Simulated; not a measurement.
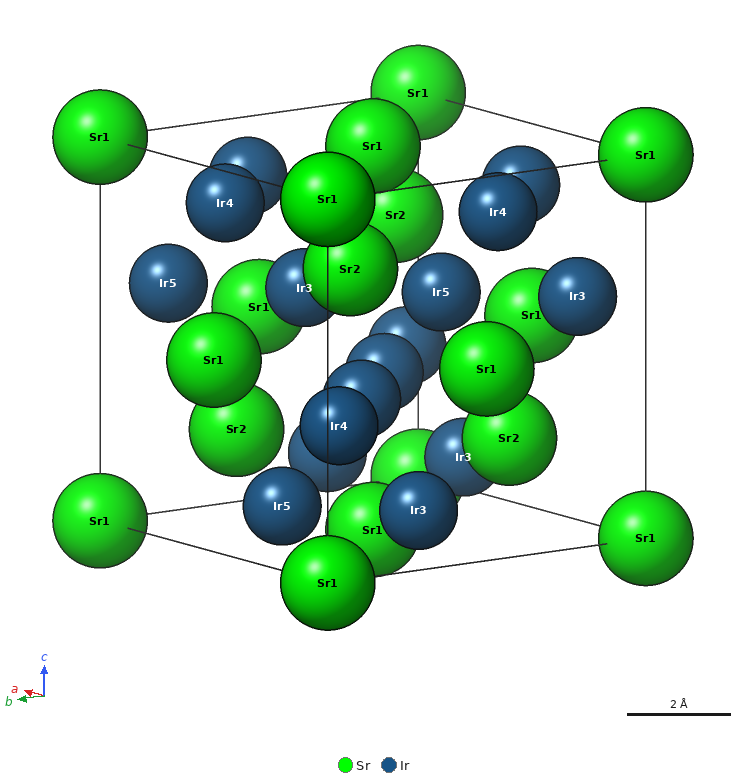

Fig. 1: The structure as given in the input (spheres-only view of the cell 4 times as large as that of the calculation, set on its symmetry axes, seen at an oblique angle; atoms are numbered from 1 in the order of the input).

**Single-point calculation of SrIr₂**

SrIr₂ (Fd-3m, 6 atoms in the cell), computed with DFT, PBE, plane waves, PAW, no spin polarisation.

The structure derives from an entry of the Crystallography Open Database. Figures and captions count atoms from 1; the log counts them from 0 in places.

Input
```yaml
crystal:
  lattice:
    - [0.0, 3.8161308762, 3.8161308762]
    - [3.8161308762, 0.0, 3.8161308762]
    - [3.8161308762, 3.8161308762, 0.0]
  atoms:
    - { symbol: Sr, position: [0.0, 0.0, 0.0] }
    - { symbol: Sr, position: [0.25, 0.25, 0.25] }
    - { symbol: Ir, position: [0.625, 0.625, 0.625] }
    - { symbol: Ir, position: [0.125, 0.625, 0.625] }
    - { symbol: Ir, position: [0.625, 0.625, 0.125] }
    - { symbol: Ir, position: [0.625, 0.125, 0.625] }
basis:
  ecutwfc: 240.0
kpoints:
  mp_grid: { grid: [8, 8, 8] }
hamiltonian:
  xc: pbe
scf:
  occupations: { method: fermi_dirac, width: 0.15 }
output:
  forces: true
  stress: true
  eigenvalues: true
```

Hardware: 1 thread of Arm Neoverse N1, 60 GiB of memory available, shared host.

Run as:
```bash
dft run input.yaml --threads 1 --pin off --max-ram 2560MiB --backend cpu --events-out ev --progress --plain --runs-dir out
```

What the program printed
```
Warning: basis.ecutwfc = 240 eV is below the records' recommended 420 eV, and the density's cutoff is lower with it unless basis.ecutrho_ratio is high enough to keep the records' density cutoff: compare with a run at a higher cutoff
band count auto-derived: 54 (N_el = 88.0; filled up to band 44; 53 by the electrons, moments and atoms)
Engine: dft, aarch64-unknown-linux-gnu
Pseudopotentials: kind: paw
Pseudopotential: Sr, paw, valence charge 10, recommended cutoff 420 eV (normal), Sr.paw
Pseudopotential: Ir, paw, valence charge 17, recommended cutoff 420 eV (normal), Ir.paw
Functional definition: PBE
  parameter kappa = 0.804
  parameter beta = 0.06672455060314922
  exchange = pbe_x(kappa = kappa, mu = beta*pi^2/3)
  correlation = pbe_c(beta = beta)
Crystal: 6 atoms, lattice volume = 111.148 Å³
Basis set: ecut = 240 eV, 941 PW (Γ), exchange–correlation on 60×60×60 points (8 copies of the dense FFT grid, shifted against one another)
Bands: 54, of which v1, the nominal top of the filled ones, is band 44 counted from 1 (43 counted from 0)
Symmetry: 48 space group operations
Space group: Fd-3m (ITA 227), of the structure as read, at distance tolerance 4.8e-5 Å
k-points: 29 of 512
Non-local potential: Sr, projectors of the file, l = 0: 3, l = 1: 2, l = 2: 2
Non-local potential: Ir, projectors of the file, l = 0: 3, l = 1: 2, l = 2: 2, l = 3: 1
PAW form: soft (Blöchl's): semilocal exchange-correlation on the pseudo side does not see the compensation charge
PAW one-centre angular grid: Sr, 110 points (default); XC on 64 Gauss nodes
PAW one-centre angular grid: Ir, 590 points (default); XC on 64 Gauss nodes
Initial density: superposition of atomic densities (neutral atoms: chi_scale 0, normalization atom), corrected by the library's trained network
Initial wavefunctions: pseudopotential atomic-orbital guess
Functional: x = pbe(κ = 0.804, μ = 0.2195149727645171), c = pbe(β = 0.06672455060314922)
SCF iter   1: F=—  HF=-54822.066386 eV  |F-HF|=—  |Δ(HF+E_count)|=         —  Δρ=4.16e-2  dr2=8.64e-1  ethr=1.77e-3  ⟨swp⟩=7.2  Hψ=6223  notcnv=0
preconditioner: auto → Kerker (q_TF=auto, 2.624 Å⁻¹)  [metal: Δε(μ)=0.031 eV  Ē_g=8.909 eV  σ=0.150 eV  W_gap=0.05  n_scr=26 (ndim 8)  ℏωp=25.4 eV  f_vac=0.000  D(μ)=5.39/eV (n_scr^D=58)]
SCF iter   2: F=—  HF=-54821.807054 eV  |F-HF|=—  |Δ(HF+E_count)|=   2.59e-1  Δρ=2.10e-2  dr2=1.94e-1  ethr=9.82e-4  ⟨swp⟩=2.8  Hψ=3103  notcnv=0
SCF iter   3: F=—  HF=-54821.746964 eV  |F-HF|=—  |Δ(HF+E_count)|=   6.01e-2  Δρ=3.02e-3  dr2=8.28e-3  ethr=2.20e-4  ⟨swp⟩=2.0  Hψ=2931  notcnv=0
SCF iter   4: F=—  HF=-54821.745978 eV  |F-HF|=—  |Δ(HF+E_count)|=   9.85e-4  Δρ=4.68e-4  dr2=7.08e-5  ethr=9.41e-6  ⟨swp⟩=2.0  Hψ=2043  notcnv=0
SCF iter   5: F=—  HF=-54821.745971 eV  |F-HF|=—  |Δ(HF+E_count)|=   6.98e-6  Δρ=7.48e-5  dr2=3.31e-6  ethr=8.05e-8  ⟨swp⟩=2.3  Hψ=2684  notcnv=0
SCF iter   6: F=—  HF=-54821.745972 eV  |F-HF|=—  |Δ(HF+E_count)|=   5.37e-7  Δρ=1.74e-5  dr2=8.42e-7  ethr=3.76e-9  ⟨swp⟩=1.6  Hψ=1916  notcnv=0
SCF iter   7: F=—  HF=-54821.745972 eV  |F-HF|=—  |Δ(HF+E_count)|=   9.92e-8  Δρ=7.60e-6  dr2=1.79e-7  ethr=9.57e-10  ⟨swp⟩=1.1  Hψ=1569  notcnv=0
SCF iter   8: F=-54821.745972 eV  HF=-54821.745972 eV  |F-HF|=6.69e-9  |Δ(HF+E_count)|=   3.49e-8  Δρ=1.56e-6  dr2=7.85e-9  ethr=1.14e-10  ⟨swp⟩=4.6  Hψ=4520  notcnv=0
SCF 1 converged in 8 iterations: F = -54821.745972 eV  dr2 = 7.85e-9
  greatest PAW one-centre occupation: 1.020 electrons in one spin orbital (limit 2), on the Ir atom at site 5 (counted from 0), in its partial waves of l = 1
```

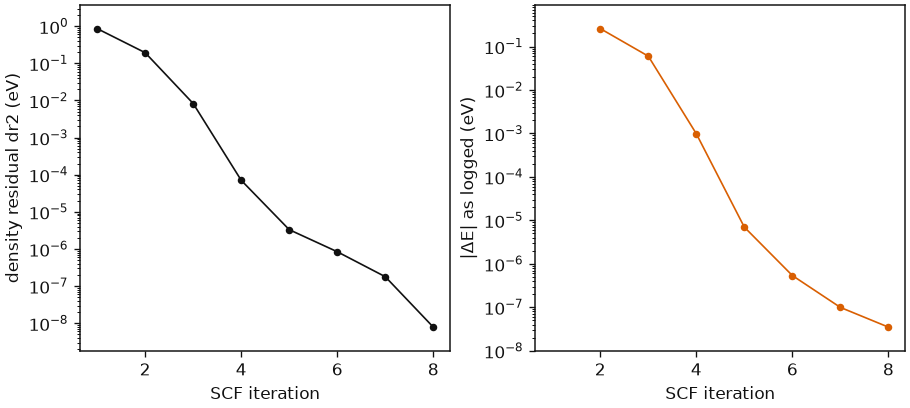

Fig. 2: Convergence of the self-consistent field: density residual dr2 and size of the energy change against the SCF iteration. The residual falls at every step.

```
SCF converged after 8 iterations
Free energy (F): -54821.745972 eV
Harris-Foulkes:  -54821.745972 eV  (|F-HF|=6.69e-9)
Internal energy: -54821.338376 eV  (E = F + TS)
E sigma→0 (E₀):  -54821.542174 eV
Entropy (-TS):   -0.407595 eV (-67.933 meV/atom)
Fermi energy:    17.664026 eV
--- Per-component energies (eV) ---
  E_band       = -796.283703
  E_kinetic    = 3008.455597
  E_local      = -7541.871095  (includes V_loc(G=0)·N_el)
  E_nonlocal   = 669.281465
  E_hartree    = 2797.389195
  E_xc         = -1424.766873
  E_vxc        = -1533.273864  (∫ρ·V_xc dr)
  E_paw        = -42268.371643  (= ΣΔE_a)
  E_vpaw       = -993.670427  (= ΣTr[D̂ρ^β])
  E_aug_tail   = 0.009097  (compensation charges beyond the density's cutoff)
  E_ewald      = -10061.464119
  E_smearing   = -0.407595  (= −TS)
  E_closure    = 0.000000  (closes the sum)
  Σ components = -54821.745972   (vs F -54821.745972, Δ=0.00e0)
--- Forces (eV/Å), atoms counted from 1 ---
  atom   1  Sr     0.00000000     0.00000000    -0.00000000
  atom   2  Sr     0.00000000     0.00000000     0.00000000
  atom   3  Ir     0.00000000     0.00000000    -0.00000000
  atom   4  Ir     0.00000000    -0.00000000     0.00000000
  atom   5  Ir     0.00000000    -0.00000000     0.00000000
  atom   6  Ir     0.00000000    -0.00000000     0.00000000
  max |Σ_I F_I| component: 6.94e-18 eV/Å
--- Stress (GPa, compression-positive) ---
       10.045024       0.000000       0.000000
        0.000000      10.045024       0.000000
        0.000000       0.000000      10.045024
  P = ⅓ Tr σ = 10.0450 GPa (100.450 kbar)
--- Band table (eV; the first three rows and the last of 29) ---
  k-point 0: bands = ["-74.7591", "-74.7143", "-74.7143", "-74.7143", "-31.9355", "-31.4779", "-31.4779", "-31.4779", "-31.1966", "-31.1966", "-31.0283", "-31.0283", "-31.0283", "-30.9836", "-30.9836", "-30.9836", "-16.4179", "-16.1862", "1.1591", "1.1591", "1.1591", "1.7418", "1.7418", "1.7418", "9.3559", "12.2737", "12.3530", "12.3530", "12.3530", "13.6906", "13.6906", "14.5190", "14.5190", "14.5190", "17.1438", "17.1438", "17.1438", "17.3100", "17.3100", "17.3100", "17.4175", "17.4175", "18.5120", "18.5120", "19.1045", "19.1045", "19.1045", "19.1275", "20.0070", "20.0070", "20.0070", "22.4079", "22.4079", "22.4079"]
  k-point 1: bands = ["-74.7576", "-74.7153", "-74.7134", "-74.7134", "-31.9092", "-31.4636", "-31.4618", "-31.4618", "-31.1764", "-31.1764", "-31.0538", "-31.0224", "-31.0224", "-30.9714", "-30.9707", "-30.9707", "-16.4105", "-16.1925", "1.1536", "1.1536", "1.1667", "1.7236", "1.7515", "1.7515", "9.5217", "12.3872", "12.4547", "12.4547", "12.4600", "13.7607", "13.7607", "14.4265", "14.5469", "14.5469", "16.8651", "17.0080", "17.0080", "17.1249", "17.1249", "17.3352", "17.3861", "17.3861", "18.4070", "18.4605", "18.4605", "19.0971", "19.1077", "19.1077", "20.0194", "20.3807", "20.3807", "22.2796", "22.2796", "22.7825"]
  k-point 2: bands = ["-74.7550", "-74.7178", "-74.7131", "-74.7131", "-31.8584", "-31.4690", "-31.4349", "-31.4349", "-31.1548", "-31.1548", "-31.1234", "-31.0511", "-31.0511", "-30.9863", "-30.9863", "-30.9480", "-16.3917", "-16.2104", "1.1404", "1.1404", "1.1552", "1.7100", "1.7717", "1.7717", "9.9621", "12.5549", "12.6975", "12.6975", "12.8626", "13.9516", "13.9516", "14.2038", "14.6285", "14.6285", "16.1934", "16.5434", "16.5434", "16.6811", "16.6811", "16.9800", "17.3151", "17.3708", "17.3708", "17.9351", "17.9351", "19.1847", "19.7092", "19.7092", "20.0419", "20.8371", "20.8371", "22.0004", "22.0004", "23.2351"]
  k-point 28: bands = ["-74.7360", "-74.7360", "-74.7125", "-74.7125", "-31.6420", "-31.6420", "-31.3492", "-31.3492", "-31.1722", "-31.1722", "-31.1093", "-31.1093", "-31.0153", "-31.0153", "-30.9932", "-30.9932", "-16.2998", "-16.2998", "1.0102", "1.0102", "1.4490", "1.4490", "1.8872", "1.8872", "12.0515", "12.0515", "13.5839", "13.5839", "14.1742", "14.1742", "14.2224", "14.2224", "14.9022", "14.9022", "15.0725", "15.0725", "15.5397", "15.5397", "15.7929", "15.7929", "16.7642", "16.7642", "16.8602", "16.8602", "17.9921", "17.9921", "19.3732", "19.3732", "21.7461", "21.7461", "22.0504", "22.0504", "23.3467", "23.3467"]
```

Results in brief

```tsv
quantity	value
outcome	converged
space group (tolerance 0.01 Å)	Fd-3m (227)
electrons treated	88
free energy	−54821.7460 eV
Fermi energy	17.664 eV
gap on the k-point mesh	none (metallic)
pressure	10.05 GPa
largest force (length of the vector)	under 0.001 eV/Å
wall time	8.2 s
peak memory	0.41 GiB
```

Settings chosen away from the usual ones: volume x 0.94. These settings are looser than, or depart from, a standard set-up, so the numbers are not reference values for this system. Results for this metal are sensitive to the k-point mesh. The program warns: the cutoff is below the recommended one. Spin–orbit coupling is left out, which matters for Ir.
